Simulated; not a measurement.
## CsHO: single-point calculation

CsHO (6 atoms in the cell), computed with DFT, PBE, plane waves, PAW, no spin polarisation.

The structure derives from a Materials Project entry. The geometry comes from this level: PBE. It belongs to a series of runs on one base structure; here: volume +6%. Figures and captions count atoms from 1; the log counts them from 0 in places.

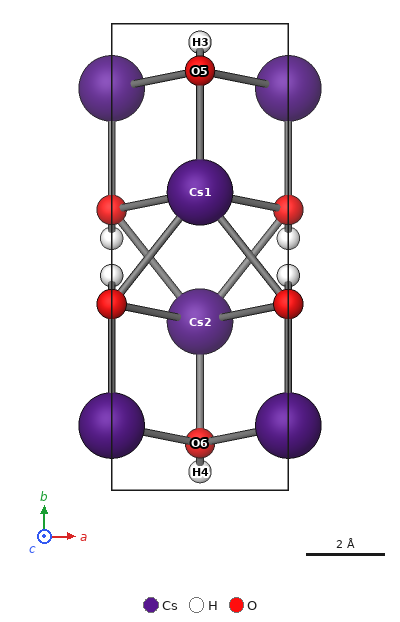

*The input geometry (ball-and-stick view of the cell 2 times as large as that of the calculation, set on its symmetry axes, along the c axis; atoms are numbered from 1 in the order of the input). An atom can appear more than once, as a periodic image.*

## Results in brief

- outcome: converged
- space group (tolerance 0.01 Å): Cmc2₁ (36)
- electrons treated: 32
- free energy: −12510.8255 eV
- Fermi energy: 3.595 eV
- gap on the k-point mesh: 3.32 eV
- pressure: −1.68 GPa
- largest force (length of the vector): 0.806 eV/Å
- hardware: 2 threads of Arm Neoverse V1, 24 GiB of memory available, shared host
- wall time: 7 s (CPU time 14 s)
- peak memory: 0.4 GiB

## Input file
```yaml
crystal:
  lattice:
    - [2.2667091702, -5.9862506916, 0.0]
    - [2.2667091702, 5.9862506916, 0.0]
    - [0.0, 0.0, 4.6449610818]
  atoms:
    - { symbol: Cs, position: [0.8612831967, 0.1387168033, 0.7222377144] }
    - { symbol: Cs, position: [0.1387168033, 0.8612831967, 0.2222377144] }
    - { symbol: H, position: [0.5399512411, 0.4600487589, 0.6205494965] }
    - { symbol: H, position: [0.4600487589, 0.5399512411, 0.1205494965] }
    - { symbol: O, position: [0.6008860493, 0.3991139507, 0.7669277891] }
    - { symbol: O, position: [0.3991139507, 0.6008860493, 0.2669277891] }
kpoints:
  mp_grid: { grid: [6, 6, 6] }
hamiltonian:
  xc: pbe
scf:
  occupations: { method: fixed }
  n_extra_bands: 5
output:
  forces: true
  stress: true
  eigenvalues: true
```

Run as:
```bash
dft run input.yaml --threads 2 --pin off --max-ram 3686MiB --backend cpu --events-out ev --progress --plain --runs-dir out
```

## The program's output
```
scf.n_extra_bands = 5 over 16 filled bands (N_el = 32.0): the run solves 21 bands
Engine: dft, aarch64-unknown-linux-gnu
Pseudopotentials: kind: paw
Pseudopotential: Cs, paw, valence charge 9, recommended cutoff 420 eV (normal), Cs.paw
Pseudopotential: H, paw, valence charge 1, recommended cutoff 420 eV (normal), H.paw
Pseudopotential: O, paw, valence charge 6, recommended cutoff 420 eV (normal), O.paw
Functional definition: PBE
  parameter kappa = 0.804
  parameter beta = 0.06672455060314922
  exchange = pbe_x(kappa = kappa, mu = beta*pi^2/3)
  correlation = pbe_c(beta = beta)
Crystal: 6 atoms, lattice volume = 126.056 Å³
Basis set: ecut = 420 eV, 2469 PW (Γ), exchange–correlation on 90×90×64 points (8 copies of the dense FFT grid, shifted against one another)
Bands: 21, of which v1, the nominal top of the filled ones, is band 16 counted from 1 (15 counted from 0)
Symmetry: 4 space group operations
Space group: Cmc21 (ITA 36), of the structure as read, at distance tolerance 5.0e-5 Å
k-points: 52 of 216 (time reversal used)
Non-local potential: Cs, projectors of the file, l = 0: 3, l = 1: 2, l = 2: 2, l = 3: 2
Non-local potential: H, projectors of the file, l = 0: 2, l = 1: 1
Non-local potential: O, projectors of the file, l = 0: 2, l = 1: 2, l = 2: 1
PAW form: soft (Blöchl's): semilocal exchange-correlation on the pseudo side does not see the compensation charge
PAW one-centre angular grid: Cs, 194 points (default); XC on 64 Gauss nodes
PAW one-centre angular grid: H, 110 points (default); XC on 64 Gauss nodes
PAW one-centre angular grid: O, 110 points (default); XC on 64 Gauss nodes
Initial density: superposition of atomic densities (neutral atoms: chi_scale 0, normalization atom), corrected by the library's trained network
Initial wavefunctions: pseudopotential atomic-orbital guess
Functional: x = pbe(κ = 0.804, μ = 0.2195149727645171), c = pbe(β = 0.06672455060314922)
SCF iter   1: F=—  HF=-12510.826612 eV  |F-HF|=—  |Δ(HF+E_count)|=         —  Δρ=1.82e-3  dr2=4.54e-3  ethr=1.77e-3  ⟨swp⟩=4.9  Hψ=5049  notcnv=0  defer=156
preconditioner: auto → Resta (q_TF=auto, 2.171 Å⁻¹)  ε∞=3.2  [insulator: Δε(μ)=3.356 eV  Ē_g=11.762 eV  n_scr=26 (ndim 8)  ℏωp=17.5 eV  f_vac=0.032  ε∞_Penn≈3.2]
SCF iter   2: F=—  HF=-12510.825560 eV  |F-HF|=—  |Δ(HF+E_count)|=   1.05e-3  Δρ=9.45e-4  dr2=7.32e-4  ethr=1.42e-5  ⟨swp⟩=2.4  Hψ=2360  notcnv=0  defer=156
SCF iter   3: F=—  HF=-12510.825360 eV  |F-HF|=—  |Δ(HF+E_count)|=   2.01e-4  Δρ=2.93e-4  dr2=1.24e-4  ethr=2.29e-6  ⟨swp⟩=2.0  Hψ=1854  notcnv=0  defer=156
SCF iter   4: F=—  HF=-12510.825407 eV  |F-HF|=—  |Δ(HF+E_count)|=   4.74e-5  Δρ=9.45e-5  dr2=8.85e-6  ethr=3.88e-7  ⟨swp⟩=2.0  Hψ=1768  notcnv=0  defer=156
SCF iter   5: F=—  HF=-12510.825465 eV  |F-HF|=—  |Δ(HF+E_count)|=   5.77e-5  Δρ=1.92e-5  dr2=5.54e-7  ethr=2.77e-8  ⟨swp⟩=2.0  Hψ=1687  notcnv=0  defer=108
SCF iter   6: F=-12510.825466 eV  HF=-12510.825466 eV  |F-HF|=5.00e-8  |Δ(HF+E_count)|=   1.20e-6  Δρ=4.19e-6  dr2=2.46e-8  ethr=3.13e-10  ⟨swp⟩=12.3  Hψ=7790  notcnv=0
SCF 1 converged in 6 iterations: F = -12510.825466 eV  dr2 = 2.46e-8
  greatest PAW one-centre occupation: 0.925 electrons in one spin orbital (limit 2), on the Cs atom at site 1 (counted from 0), in its partial waves of l = 0
```

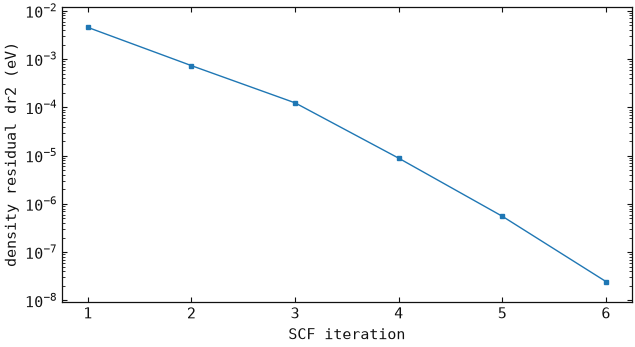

*Convergence of the self-consistent field: density residual dr2 against the SCF iteration.*

The residual falls at every step.

```
SCF converged after 6 iterations
Free energy (F): -12510.825466 eV
Harris-Foulkes:  -12510.825466 eV  (|F-HF|=5.00e-8)
Internal energy: -12510.825466 eV  (E = F + TS)
E sigma→0 (E₀):  -12510.825466 eV
Fermi energy:    3.594901 eV
--- Per-component energies (eV) ---
  E_band       = -135.047981
  E_kinetic    = 661.294693
  E_local      = -1365.883031  (includes V_loc(G=0)·N_el)
  E_nonlocal   = 159.334069
  E_hartree    = 494.819534
  E_xc         = -515.497718
  E_vxc        = -465.992579  (∫ρ·V_xc dr)
  E_paw        = -10450.020277  (= ΣΔE_a)
  E_vpaw       = -113.442852  (= ΣTr[D̂ρ^β])
  E_aug_tail   = 0.002395  (compensation charges beyond the density's cutoff)
  E_ewald      = -1494.875131
  E_smearing   = -0.000000  (= −TS)
  E_closure    = 0.000000  (closes the sum)
  Σ components = -12510.825466   (vs F -12510.825466, Δ=0.00e0)
--- Forces (eV/Å), atoms counted from 1 ---
  atom   1  Cs     0.00000000    -0.00651462    -0.02986331
  atom   2  Cs     0.00000000     0.00651462    -0.02986331
  atom   3  H      0.00000000    -0.58893106     0.54983208
  atom   4  H     -0.00000000     0.58893106     0.54983208
  atom   5  O      0.00000000     0.53131647    -0.51999189
  atom   6  O      0.00000000    -0.53131647    -0.51999189
  max |Σ_I F_I| component: 4.62e-5 eV/Å
--- Stress (GPa, compression-positive) ---
       -1.049522      -0.000000      -0.000000
       -0.000000      -2.036784      -0.000000
       -0.000000      -0.000000      -1.962694
  P = ⅓ Tr σ = -1.6830 GPa (-16.830 kbar)
--- Band table (eV; the first three rows and the last of 52) ---
  k-point 0: bands = ["-16.8349", "-16.6125", "-12.8810", "-12.6518", "-4.2421", "-3.7785", "-3.4814", "-3.3178", "-3.1763", "-3.1506", "-0.0841", "0.0856", "3.3466", "3.3552", "3.4875", "3.5949", "6.9115", "7.8759", "9.1915", "9.3103", "9.4120"]
  k-point 1: bands = ["-16.8137", "-16.6205", "-12.8728", "-12.6755", "-4.1775", "-3.7770", "-3.4546", "-3.3116", "-3.2621", "-3.2313", "-0.1203", "0.0416", "3.2837", "3.3572", "3.3982", "3.5003", "7.3693", "8.1267", "8.8495", "9.5246", "10.1872"]
  k-point 2: bands = ["-16.7598", "-16.6476", "-12.8461", "-12.7334", "-3.9971", "-3.7495", "-3.4524", "-3.4432", "-3.3917", "-3.3074", "-0.1732", "-0.0656", "3.1748", "3.2910", "3.3014", "3.3338", "8.3761", "8.3820", "9.3138", "9.5245", "10.7409"]
  k-point 51: bands = ["-16.6927", "-16.6927", "-12.8135", "-12.8135", "-4.0370", "-4.0370", "-3.3395", "-3.3395", "-3.1340", "-3.1340", "-0.3426", "-0.3426", "3.1481", "3.1481", "3.2300", "3.2300", "8.6736", "8.6736", "9.9075", "9.9075", "10.7997"]
```

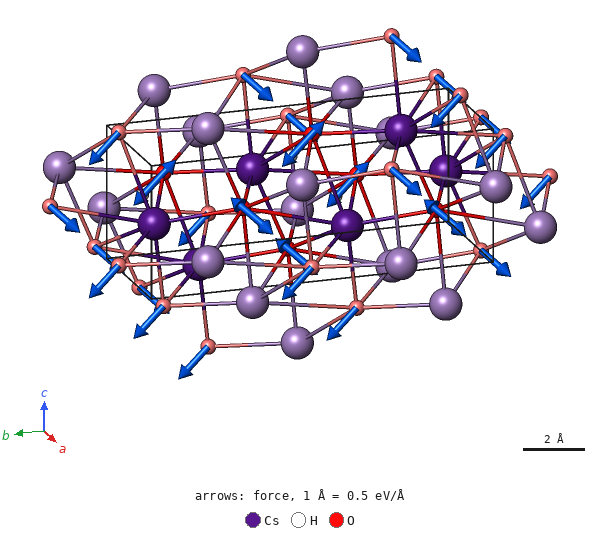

*Forces on the atoms as blue arrows (ball-and-stick view of the cell 2 times as large as that of the calculation, set on its symmetry axes, seen at an oblique angle; neighbours outside the cell are drawn fainter); the smallest are left out.*

The largest act on H3, H4 (0.81 eV/Å); O5, O6 (0.74 eV/Å). Atoms are counted from 1 in the order of the input and aren't labelled in the picture. The geometry is not a stationary point of this energy.

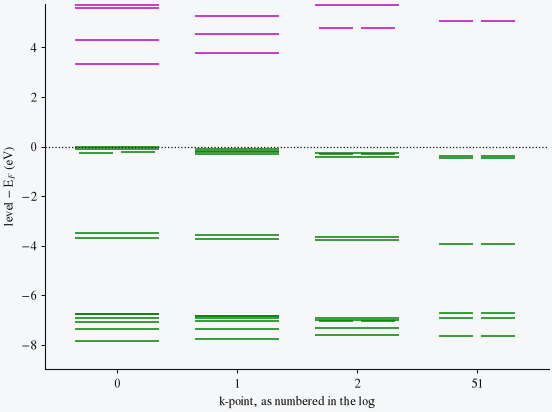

*Kohn–Sham levels near the Fermi level (dotted) at the few k-points that the log prints; levels within 0.02 eV of each other stand side by side.*

Among these points the highest filled and lowest empty levels are 3.32 eV apart, which is the gap on the mesh.
